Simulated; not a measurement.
**Au_Sr (0) in a 54-atom cell of SrO (Fm-3m)**

One charge state (0) of a substitutional impurity in SrO (Fm-3m), run in a cell of 54 host atoms with 1 Sr taken out and 1 Au put in.

Program: an electronic-structure code. Level of theory: plane-wave PAW DFT, r2SCAN; relaxation and single points of a defect supercell. Results are calculated unless marked as measured.

## Step 1: Starting point

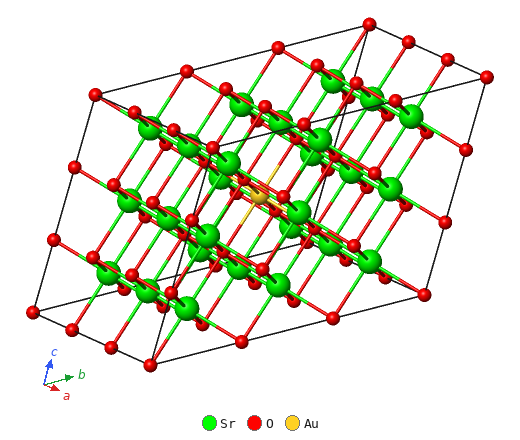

The starting structure, seen slightly off an axis (strontium green, oxygen red, gold yellow). Bonds to atoms that aren't drawn are left out. Some periodic images of atoms are drawn too.

The cell holds 54 atoms: 26 Sr, 27 O and 1 Au. Cell: a = 10.947 Å, b = 10.947 Å, c = 10.947 Å, α = 60.0°, β = 60.0°, γ = 60.0°. It derives from SrO (space group Fm-3m). Nearest the centre at fractional (0.500, 0.500, 0.500): Au27 at 0.00 Å, O30 at 2.58 Å, O36 at 2.58 Å, O52 at 2.58 Å, O48 at 2.58 Å, O46 at 2.58 Å, O34 at 2.58 Å, Sr11 at 3.65 Å.

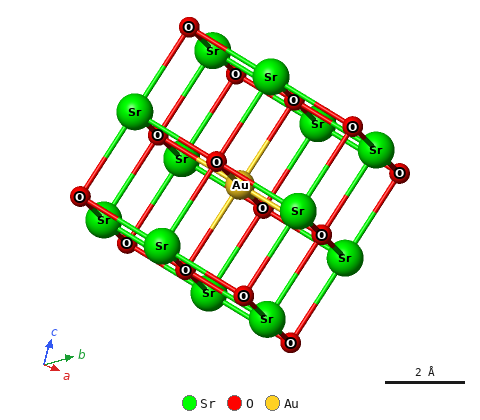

The atoms within 5 Å of the centre.

As a file:

```xyz
54
Lattice="0.0000 7.7404 7.7404 7.7404 0.0000 7.7404 7.7404 7.7404 0.0000" Properties=species:S:1:pos:R:3 pbc="T T T"
Sr    2.5801    2.5801    2.5801
O     0.0000    0.0000    0.0000
Sr    5.1603    5.1603    2.5801
O     2.5801    2.5801    0.0000
Sr    7.7404    7.7404    2.5801
O     5.1603    5.1603    0.0000
Sr    5.1603    2.5801    5.1603
O     2.5801    0.0000    2.5801
Sr    7.7404    5.1603    5.1603
O     5.1603    2.5801    2.5801
Sr   10.3205    7.7404    5.1603
O     7.7404    5.1603    2.5801
Sr    7.7404    2.5801    7.7404
O     5.1603    0.0000    5.1603
Sr   10.3205    5.1603    7.7404
O     7.7404    2.5801    5.1603
Sr   12.9007    7.7404    7.7404
O    10.3205    5.1603    5.1603
Sr    2.5801    5.1603    5.1603
O     0.0000    2.5801    2.5801
Sr    5.1603    7.7404    5.1603
O     2.5801    5.1603    2.5801
Sr    7.7404   10.3205    5.1603
O     5.1603    7.7404    2.5801
Sr    5.1603    5.1603    7.7404
O     2.5801    2.5801    5.1603
Au    7.7404    7.7404    7.7404
O     5.1603    5.1603    5.1603
Sr   10.3205   10.3205    7.7404
O     7.7404    7.7404    5.1603
Sr    7.7404    5.1603   10.3205
O     5.1603    2.5801    7.7404
Sr   10.3205    7.7404   10.3205
O     7.7404    5.1603    7.7404
Sr   12.9007   10.3205   10.3205
O    10.3205    7.7404    7.7404
Sr    2.5801    7.7404    7.7404
O     0.0000    5.1603    5.1603
Sr    5.1603   10.3205    7.7404
O     2.5801    7.7404    5.1603
Sr    7.7404   12.9007    7.7404
O     5.1603   10.3205    5.1603
Sr    5.1603    7.7404   10.3205
O     2.5801    5.1603    7.7404
Sr    7.7404   10.3205   10.3205
O     5.1603    7.7404    7.7404
Sr   10.3205   12.9007   10.3205
O     7.7404   10.3205    7.7404
Sr    7.7404    7.7404   12.9007
O     5.1603    5.1603   10.3205
Sr   10.3205   10.3205   12.9007
O     7.7404    7.7404   10.3205
Sr   12.9007   12.9007   12.9007
O    10.3205   10.3205   10.3205
```

The host's dielectric constants go in as inputs: 3.86 for the electrons alone, 21.43 with the ions, computed on the host (DFPT, PBEsol, on the r2SCAN cell), and a cell off the functional's own equilibrium shifts the ionic part.

The cell's shortest repeat is 10.9 Å.

Spin is on, and the cell's moment is fixed at 1 μB.

## Step 2: Geometry, r2SCAN

Each atom starts 0.05 Å or so off its site in a random direction: a symmetric start keeps its symmetry, and would miss off-centre moves and Jahn–Teller distortions. Forces are taken at one point at (¼, ¼, ¼). The electron count is odd, so at least one spin is unpaired; this run locks the moment at 1 μB.

The input, q0_M1.relax/input.yaml:

```yaml
crystal:
  lattice:
    - [0.0, 2.58013597, 2.58013597]
    - [2.58013597, 0.0, 2.58013597]
    - [2.58013597, 2.58013597, 0.0]
  atoms:
    - { symbol: Sr, position: [0.5, 0.5, 0.5] }
    - { symbol: O, position: [0.0, 0.0, 0.0] }
  supercell: [3, 3, 3]
  defects: [{ substitution: { at: 26, symbol: Au } }]
basis:
  ecutwfc: 500
  xc_grid: 2
hamiltonian:
  xc: r2scan
  pseudopotentials: { kind: paw, paw: { folder: soft_1 } }
kpoints:
  mp_grid: { grid: [1, 1, 1], shift: [0.25, 0.25, 0.25] }
magnetization:
  spin_polarized: true
  initial_magnetization: 1
  spin_locking: { lock_magnetization: hard }
scf:
  occupations: { method: fixed }
  max_iter: 80
output:
  forces: true
  charged_corrections: { epsilon: 3.86, static_epsilon: 21.43 }
relax:
  f_tol: 0.02
  max_steps: 80
  random_displacement: { amplitude: 0.05, seed: 78 }
checkpoint:
  write: "../q0_M1.relax.run"
  compress: false
  write_wavefunctions: true
  write_every: 100000
```

Command:

```bash
> dft run input.yaml --threads 4 --pin off --max-ram 15073MiB --backend cpu --events-out ev --progress --plain --runs-dir out
```

Numbers of over 12 decimals in the logs are rounded to 6 here.

Output:

```text
[... repeated set-up lines and file paths are left out, and long positions are rounded to six places ...]
Warning: This run holds its total moment fixed (magnetization.spin_locking.lock_magnetization: hard) and mixes its density by anderson or broyden (scf.mixing.algorithm, typed or taken by auto). [...]
Engine: dft, aarch64-unknown-linux-gnu
Pseudopotentials: kind: paw
Pseudopotential: Sr, paw, valence charge 10, recommended cutoff 500 eV (meta_gga), soft_1/Sr.paw
Pseudopotential: O, paw, valence charge 6, recommended cutoff 500 eV (meta_gga), soft_1/O.paw
Pseudopotential: Au, paw, valence charge 19, recommended cutoff 500 eV (meta_gga), soft_1/Au.paw
Functional definition: r2SCAN
  parameter k0 = 0.174
  parameter k1 = 0.065
  parameter a1 = 4.9479
  exchange = r2scan_x(k0 = k0, k1 = k1, a1 = a1)
  correlation = r2scan_c
Crystal: 54 atoms, lattice volume = 927.516 Å³
Basis set: ecut = 500 eV, 23505 PW (Γ), exchange–correlation on 160×160×160 points (8 copies of the dense FFT grid, shifted against one another)
Bands: 275, of which v1, the nominal top of the filled ones, is band 221 counted from 1 (220 counted from 0)
Symmetry: 1 space group operations
k-points: 1
Non-local potential: Sr, projectors of the file, l = 0: 3, l = 1: 2, l = 2: 2
Non-local potential: O, projectors of the file, l = 0: 2, l = 1: 2, l = 2: 1
Non-local potential: Au, projectors of the file, l = 0: 3, l = 1: 2, l = 2: 2, l = 3: 1
PAW form: soft (Blöchl's): semilocal exchange-correlation on the pseudo side does not see the compensation charge
PAW frozen core: Sr, regenerated for the run's functional (the file was generated under x = pbe(κ = 0.804, μ = 0.219515), c = pbe(β = 0.066725))
PAW frozen core: O, regenerated for the run's functional (the file was generated under x = pbe(κ = 0.804, μ = 0.219515), c = pbe(β = 0.066725))
PAW frozen core: Au, regenerated for the run's functional (the file was generated under x = pbe(κ = 0.804, μ = 0.219515), c = pbe(β = 0.066725))
PAW one-centre angular grid: Sr, 302 points (default); XC on 160 Gauss nodes
PAW one-centre angular grid: O, 302 points (default); XC on 160 Gauss nodes
PAW one-centre angular grid: Au, 590 points (default); XC on 160 Gauss nodes
Initial density: superposition of atomic densities (chi_scale 0.1, normalization cell, long waves kept (reshape's long-wave potential 0.33 eV rms))
Starting moments: Σ|m| = 1 μB on 54 of 54 sites
Initial wavefunctions: pseudopotential atomic-orbital guess
Functional: x = r2scan, c = r2scan; τ floored in thin density (d = 2e-4 eV/Å³)
SCF iter   1: F=—  HF=-121057.000743 eV  |F-HF|=—  |Δ(HF+E_count)|=         —  Δρ=7.38e-2 (↑7.37e-2 ↓7.38e-2)  dr2=6.58e2  dr2_τ=4.25e0  dr2_m=1.11e-2  M=1.000 μB ∫|m|=1.016 μB  β_m=1.20  ethr=3.10e-3  ⟨swp⟩=12.0  Hψ=2639  notcnv=0  defer=104
preconditioner: auto → Resta (q_TF=auto, 2.410 Å⁻¹)  ε∞=3.3  [insulator: Δε(μ)=0.051 eV  Ē_g=15.657 eV  n_scr=228 (ndim 8)  ℏωp=23.8 eV  f_vac=0.000  ε∞_Penn≈3.3]
spin=Collinear: Resta preconditioning applied to the charge; magnetization (m = ρ↑ − ρ↓) channel mixes plain (no charge-response kernel on spin).
SCF iter   2: F=—  HF=-121045.026575 eV  |F-HF|=—  |Δ(HF+E_count)|=    1.20e1  Δρ=3.27e-2 (↑3.10e-2 ↓3.27e-2)  dr2=5.99e1  dr2_τ=6.07e0  dr2_m=9.99e-2  M=1.000 μB ∫|m|=1.092 μB  β_m=1.20  ethr=3.10e-3  ⟨swp⟩=6.0  Hψ=2190  notcnv=0  defer=103  κ⁻¹=1.0e0(r=1)
SCF iter   3: F=—  HF=-121036.578263 eV  |F-HF|=—  |Δ(HF+E_count)|=    8.45e0  Δρ=2.10e-2 (↑2.09e-2 ↓2.10e-2)  dr2=2.79e1  dr2_τ=2.56e-1  dr2_m=2.08e-2  M=1.000 μB ∫|m|=1.118 μB  β_m=1.20  ethr=3.10e-3  ⟨swp⟩=3.0  Hψ=1058  notcnv=0  defer=103  κ⁻¹=5.5e-3(r=2)
SCF iter   4: F=—  HF=-121032.799522 eV  |F-HF|=—  |Δ(HF+E_count)|=    3.78e0  Δρ=1.40e-2 (↑1.15e-2 ↓1.40e-2)  dr2=6.86e0  dr2_τ=6.79e-2  dr2_m=2.58e-1  M=1.000 μB ∫|m|=1.301 μB  β_m=1.20  ethr=3.10e-3  ⟨swp⟩=3.5  Hψ=1061  notcnv=0  defer=101  κ⁻¹=2.6e-3(r=3)
SCF iter   5: F=—  HF=-121032.597677 eV  |F-HF|=—  |Δ(HF+E_count)|=   2.02e-1  Δρ=7.62e-3 (↑7.36e-3 ↓7.62e-3)  dr2=2.22e0  dr2_τ=1.99e-2  dr2_m=2.56e-2  M=1.000 μB ∫|m|=1.300 μB  β_m=1.20  ethr=1.56e-3  ⟨swp⟩=3.0  Hψ=1038  notcnv=0  defer=103  κ⁻¹=9.7e-4(r=4)
SCF iter   6: F=—  HF=-121032.965736 eV  |F-HF|=—  |Δ(HF+E_count)|=   3.68e-1  Δρ=5.77e-3 (↑5.09e-3 ↓5.77e-3)  dr2=1.15e0  dr2_τ=1.38e-2  dr2_m=1.40e-2  M=1.000 μB ∫|m|=1.355 μB  β_m=1.20  ethr=5.04e-4  ⟨swp⟩=3.0  Hψ=1042  notcnv=0  defer=105  κ⁻¹=1.5e-4(r=5)
SCF iter   7: F=—  HF=-121032.995339 eV  |F-HF|=—  |Δ(HF+E_count)|=   2.96e-2  Δρ=2.71e-3 (↑2.71e-3 ↓2.11e-3)  dr2=1.40e-1  dr2_τ=4.26e-3  dr2_m=1.83e-2  M=1.000 μB ∫|m|=1.311 μB  β_m=1.20  ethr=2.60e-4  ⟨swp⟩=3.0  Hψ=906  notcnv=0  defer=104  κ⁻¹=5.8e-5(r=6)
SCF iter   8: F=—  HF=-121033.043446 eV  |F-HF|=—  |Δ(HF+E_count)|=   4.81e-2  Δρ=1.57e-3 (↑1.09e-3 ↓1.57e-3)  dr2=4.11e-2  dr2_τ=9.94e-4  dr2_m=3.42e-3  M=1.000 μB ∫|m|=1.334 μB  β_m=1.20  ethr=3.18e-5  ⟨swp⟩=3.0  Hψ=1039  notcnv=0  defer=105  κ⁻¹=2.7e-5(r=7)
SCF iter   9: F=—  HF=-121033.050526 eV  |F-HF|=—  |Δ(HF+E_count)|=   7.08e-3  Δρ=1.37e-3 (↑7.57e-4 ↓1.37e-3)  dr2=2.30e-2  dr2_τ=3.53e-4  dr2_m=1.74e-3  M=1.000 μB ∫|m|=1.364 μB  β_m=1.20  ethr=9.33e-6  ⟨swp⟩=3.5  Hψ=907  notcnv=0  defer=105  κ⁻¹=4.1e-6(r=8)
SCF iter  10: F=—  HF=-121033.051724 eV  |F-HF|=—  |Δ(HF+E_count)|=   1.20e-3  Δρ=1.46e-3 (↑7.27e-4 ↓1.46e-3)  dr2=2.37e-2  dr2_τ=3.17e-4  dr2_m=1.94e-3  M=1.000 μB ∫|m|=1.372 μB  β_m=1.20  ethr=5.20e-6  ⟨swp⟩=2.0  Hψ=764  notcnv=0  defer=105  κ⁻¹=1.2e-5(r=8)
SCF iter  11: F=—  HF=-121033.051697 eV  |F-HF|=—  |Δ(HF+E_count)|=   2.69e-5  Δρ=1.50e-3 (↑7.19e-4 ↓1.50e-3)  dr2=2.44e-2  dr2_τ=3.34e-4  dr2_m=2.18e-3  M=1.000 μB ∫|m|=1.371 μB  β_m=1.20  ethr=5.20e-6  ⟨swp⟩=1.5  Hψ=459  notcnv=0  defer=104  κ⁻¹=2.2e-6(r=8)
SCF iter  12: F=—  HF=-121033.050379 eV  |F-HF|=—  |Δ(HF+E_count)|=   1.32e-3  Δρ=5.86e-4 (↑5.85e-4 ↓5.86e-4)  dr2=6.38e-3  dr2_τ=1.15e-4  dr2_m=4.48e-4  M=1.000 μB ∫|m|=1.374 μB  β_m=1.20  ethr=5.20e-6  ⟨swp⟩=3.5  Hψ=994  notcnv=0  defer=105  κ⁻¹=4.5e-6(r=8)
SCF iter  13: F=—  HF=-121033.054532 eV  |F-HF|=—  |Δ(HF+E_count)|=   4.15e-3  Δρ=1.20e-3 (↑2.01e-4 ↓1.20e-3)  dr2=9.37e-3  dr2_τ=3.16e-4  dr2_m=3.36e-3  M=1.000 μB ∫|m|=1.382 μB  β_m=1.20  ethr=1.45e-6  ⟨swp⟩=2.5  Hψ=1082  notcnv=0  defer=105  κ⁻¹=1.1e-5(r=8)
SCF iter  14: F=—  HF=-121033.056823 eV  |F-HF|=—  |Δ(HF+E_count)|=   2.29e-3  Δρ=8.75e-4 (↑1.33e-4 ↓8.75e-4)  dr2=5.61e-3  dr2_τ=1.55e-4  dr2_m=1.64e-3  M=1.000 μB ∫|m|=1.385 μB  β_m=1.20  ethr=1.45e-6  ⟨swp⟩=2.5  Hψ=1055  notcnv=0  defer=105  κ⁻¹=1.6e-4(r=8)
[...]
relax step  16: F+E_penalty+E_count = -121033.91231291 eV  Δ(F+E_penalty+E_count) = -5.660e-7 eV  max|allowed force component| = 2.498e-2 eV/Å  Δτ_max = 0.0000 Å  (6 SCF iters, accepted)
SCF iter   1: F=—  HF=-121033.908458 eV  |F-HF|=—  |Δ(HF+E_count)|=         —  Δρ=2.51e-4 (↑1.59e-4 ↓2.51e-4)  dr2=9.17e-4  dr2_τ=2.35e-3  dr2_m=5.94e-5  M=1.000 μB ∫|m|=1.196 μB  β_m=1.20  ethr=3.44e-6  ⟨swp⟩=5.5  Hψ=1151  notcnv=0  defer=105
SCF iter   2: F=—  HF=-121033.910893 eV  |F-HF|=—  |Δ(HF+E_count)|=   2.44e-3  Δρ=1.21e-4 (↑1.21e-4 ↓1.21e-4)  dr2=3.11e-4  dr2_τ=7.01e-6  dr2_m=1.31e-6  M=1.000 μB ∫|m|=1.197 μB  β_m=1.20  ethr=2.08e-7  ⟨swp⟩=2.0  Hψ=1035  notcnv=0  defer=105  κ⁻¹=1.0e0(r=1)
SCF iter   3: F=—  HF=-121033.910914 eV  |F-HF|=—  |Δ(HF+E_count)|=   2.10e-5  Δρ=8.13e-5 (↑8.13e-5 ↓8.01e-5)  dr2=1.26e-4  dr2_τ=2.69e-6  dr2_m=2.93e-7  M=1.000 μB ∫|m|=1.197 μB  β_m=1.20  ethr=7.05e-8  ⟨swp⟩=2.0  Hψ=543  notcnv=0  defer=104  κ⁻¹=2.0e-2(r=2)
SCF iter   4: F=—  HF=-121033.910888 eV  |F-HF|=—  |Δ(HF+E_count)|=   2.62e-5  Δρ=2.98e-5 (↑2.93e-5 ↓2.98e-5)  dr2=1.57e-5  dr2_τ=4.89e-7  dr2_m=1.25e-7  M=1.000 μB ∫|m|=1.197 μB  β_m=1.20  ethr=2.87e-8  ⟨swp⟩=2.0  Hψ=891  notcnv=0  defer=100  κ⁻¹=3.5e-3(r=3)
SCF iter   5: F=—  HF=-121033.912619 eV  |F-HF|=—  |Δ(HF+E_count)|=   1.73e-3  Δρ=1.40e-5 (↑1.40e-5 ↓1.35e-5)  dr2=3.97e-6  dr2_τ=7.97e-8  dr2_m=4.00e-8  M=1.000 μB ∫|m|=1.197 μB  β_m=1.20  ethr=3.56e-9  ⟨swp⟩=2.0  Hψ=891  notcnv=0  defer=100  κ⁻¹=6.0e-4(r=4)
SCF iter   6: F=—  HF=-121033.912620 eV  |F-HF|=—  |Δ(HF+E_count)|=   1.07e-6  Δρ=6.01e-6 (↑6.01e-6 ↓5.88e-6)  dr2=1.05e-6  dr2_τ=1.86e-8  dr2_m=1.01e-8  M=1.000 μB ∫|m|=1.197 μB  β_m=1.20  ethr=9.01e-10  ⟨swp⟩=2.0  Hψ=890  notcnv=0  defer=100  κ⁻¹=1.8e-4(r=5)
SCF iter   7: F=—  HF=-121033.912620 eV  |F-HF|=—  |Δ(HF+E_count)|=   2.28e-7  Δρ=2.66e-6 (↑2.64e-6 ↓2.66e-6)  dr2=1.49e-7  dr2_τ=3.84e-9  dr2_m=6.20e-9  M=1.000 μB ∫|m|=1.197 μB  β_m=1.20  ethr=2.38e-10  ⟨swp⟩=2.0  Hψ=891  notcnv=0  defer=100  κ⁻¹=3.1e-5(r=6)
SCF iter   8: F=-121033.912620 eV  HF=-121033.912620 eV  |F-HF|=1.66e-8  |Δ(HF+E_count)|=   4.38e-8  Δρ=1.61e-6 (↑1.59e-6 ↓1.61e-6)  dr2=4.33e-8  dr2_τ=1.23e-9  dr2_m=6.01e-10  M=1.000 μB ∫|m|=1.197 μB  ethr=2.27e-11  ⟨swp⟩=4.0  Hψ=1523  notcnv=0
SCF 17 converged in 8 iterations: F = -121033.912620 eV  dr2 = 4.33e-8
relax step  17: F+E_penalty+E_count = -121033.91261991 eV  Δ(F+E_penalty+E_count) = -3.070e-4 eV  max|allowed force component| = 1.255e-2 eV/Å  Δτ_max = 0.0063 Å  (8 SCF iters, accepted)
NSCF: frozen V_eff on 1 k-points
the band table was solved once a step of the walk had ended and its energy, with any forces and stress, was formed, with the checks that follow a solve (2907 applications of the Hamiltonian). They found nothing against the state; [...]
iter 1 solved again at ethr=9.86e-12 eV; its pass at ethr=3.10e-3 eV (dr2=4.35e-8 eV) is discarded
SCF iter   1: F=—  HF=-121033.912620 eV  |F-HF|=—  |Δ(HF+E_count)|=         —  Δρ=1.62e-6 (↑1.59e-6 ↓1.62e-6)  dr2=4.34e-8  dr2_τ=1.24e-9  dr2_m=5.98e-10  M=1.000 μB ∫|m|=1.197 μB  β_m=1.20  ethr=9.86e-12  ⟨swp⟩=1.0  Hψ=1532  notcnv=0
SCF iter   2: F=-121033.912620 eV  HF=-121033.912620 eV  |F-HF|=1.11e-8  |Δ(HF+E_count)|=   9.87e-9  Δρ=1.14e-6 (↑1.14e-6 ↓1.13e-6)  dr2=2.38e-8  dr2_τ=5.84e-10  dr2_m=7.69e-11  M=1.000 μB ∫|m|=1.197 μB  ethr=9.83e-12  ⟨swp⟩=3.0  Hψ=1164  notcnv=0
SCF 18 converged in 2 iterations: F = -121033.912620 eV  dr2 = 2.38e-8
NSCF: frozen V_eff on 1 k-points
the band table was solved once a step of the walk had ended and its energy, with any forces and stress, was formed, with the checks that follow a solve (1943 applications of the Hamiltonian). They found nothing against the state; [...]
SCF converged after 2 iterations
Stability not checked: this state was not tested for a lower state beside it, because the mixer in use, unlike msr1, does not test its closes by its own steps (another_mixer; see scf.mixing.algorithm and scf.lower_state_search)
Magnetization: 1.0000 μB (221.0000 up, 220.0000 down)
Absolute magnetization: 1.1969 μB (∫|ρ↑−ρ↓|, with the PAW one-centre terms)
Spin contamination: 0.0046 ħ² per cell (⟨S²⟩ above its minimum at these occupations)
Per-site moments (μB) at R_I (Å): [(-2.608017830293885e-6, 1.063673), (0.016228, 1.050372), (-1.1341331228520347e-5, 1.064133), [... 51 left out ...]
Free energy (F): -121033.912620 eV
Harris-Foulkes:  -121033.912620 eV  (|F-HF|=1.11e-8)
Internal energy: -121033.912620 eV  (E = F + TS)
E sigma→0 (E₀):  -121033.912620 eV
Fermi energy:    8.200141 (↑ 8.200141, ↓ 8.144719) eV
--- Per-component energies (eV) ---
  E_band       = -2265.352913
  E_kinetic    = 11284.265297
  E_local      = -26546.433508  (includes V_loc(G=0)·N_el)
  E_nonlocal   = 7543.415221
  E_hartree    = 7659.084371
  E_xc         = -6462.496251
  E_vxc        = -7558.525446  (∫ρ·V_xc dr)
  E_paw        = -84703.067224  (= ΣΔE_a)
  E_vpaw       = -2744.192595  (= ΣTr[D̂ρ^β])
  E_aug_tail   = 0.008114  (compensation charges beyond the density's cutoff)
  E_vtau       = 437.941376  (kinetic-family band-sum trace: ∫τ·v_τ [+ j·A + Jᵃ·Aᵃ] dr)
  E_ewald      = -29803.852840
  E_core_change = -4.835800  (= ΣΔE_core)
  E_smearing   = -0.000000  (= −TS)
  E_closure    = 0.000000  (closes the sum)
  Σ components = -121033.912620   (vs F -121033.912620, Δ=0.00e0)
--- Forces (eV/Å), atoms counted from 1 ---
  atom   1  Sr     0.00065375    -0.00217189    -0.00186475
  atom   2  O     -0.00171342    -0.00036205    -0.00067149
  [... 6 atoms left out ...]
  atom   9  Sr     0.00049034    -0.00704694    -0.00549608
  [... 1 atom left out ...]
  atom  11  Sr     0.01007229    -0.00110177    -0.00301249
  [... 3 atoms left out ...]
  atom  15  Sr     0.00926652    -0.00227252    -0.00203003
  [... 11 atoms left out ...]
  atom  27  Au     0.00090219     0.00002822    -0.00003170
  [... 2 atoms left out ...]
  atom  30  O      0.00129380     0.00007749     0.00687833
  [... 3 atoms left out ...]
  atom  34  O      0.00085016     0.00639500     0.00062467
  [... 1 atom left out ...]
  atom  36  O     -0.01116751     0.00018784     0.00081145
  [... 9 atoms left out ...]
  atom  46  O      0.01240195    -0.00064525     0.00037169
  [... 1 atom left out ...]
  atom  48  O      0.00150980    -0.00667707     0.00027843
  [... 3 atoms left out ...]
  atom  52  O      0.00170710     0.00096143    -0.00726950
  [... 2 atoms left out ...]
  max |Σ_I F_I| component: 8.77e-3 eV/Å
--- Band table (eV) ---
  k-point 0 ↑: bands = ["-98.3490", "-49.5699", "-48.9420", "-48.9361", [... 267 left out ...] "15.5915", "15.6158", "15.6783", "15.7050"]
  k-point 0 ↓: bands = ["-98.0771", "-48.9906", "-48.7325", "-48.7303", [... 267 left out ...] "15.6012", "15.6229", "15.6814", "15.7098"]
--- Relaxed structure (17 steps of the walk, 16 accepted, 0 SCFs on fresh bases) ---
  F+E_penalty+E_count = -121033.91261991 eV   max|allowed force component| = 1.255e-2 eV/Å
  atoms:
    - { symbol: Sr, position: [0.166180, 0.167107, 0.166225] }
    - { symbol: O, position: [-0.000280, 0.000317, -0.000570] }
    [... 6 atoms left out ...]
    - { symbol: Sr, position: [0.169784, 0.500238, 0.499420] }
    [... 1 atom left out ...]
    - { symbol: Sr, position: [0.170371, 0.495459, 0.828767] }
    [... 3 atoms left out ...]
    - { symbol: Sr, position: [0.170343, 0.829669, 0.494595] }
    [... 11 atoms left out ...]
    - { symbol: Au, position: [0.499764, 0.500230, 0.499368] }
    [... 2 atoms left out ...]
    - { symbol: O, position: [0.320002, 0.320716, 0.678902] }
    [... 3 atoms left out ...]
    - { symbol: O, position: [0.320012, 0.679736, 0.319901] }
    [... 1 atom left out ...]
    - { symbol: O, position: [0.358800, 0.641355, 0.640474] }
    [... 9 atoms left out ...]
    - { symbol: O, position: [0.640732, 0.359124, 0.358256] }
    [... 1 atom left out ...]
    - { symbol: O, position: [0.679454, 0.320818, 0.678896] }
    [... 3 atoms left out ...]
    - { symbol: O, position: [0.679526, 0.679848, 0.319860] }
    [... 2 atoms left out ...]
```

Elapsed: 12 min, on 4 threads of Arm Neoverse V2, shared host; peak memory 3.9 GiB.

(Continued in part 2 of 2.)

[Logs are printed without paths, hosts, clocks, repeated set-up lines and the standing remarks that a program may print on its own settings, such as how far it seeks lower states.]

[Hosts, paths, dates, database ids (printed as entryN), source tags and the programs' standing remarks are cut or masked in the printed files.]

[A defect's name tells the site on which it was built; relaxed atoms can leave that site.]

[For some hosts the program warned that the k-mesh of the response run may be too coarse for force constants and the static dielectric constant; such warnings are not shown here.]
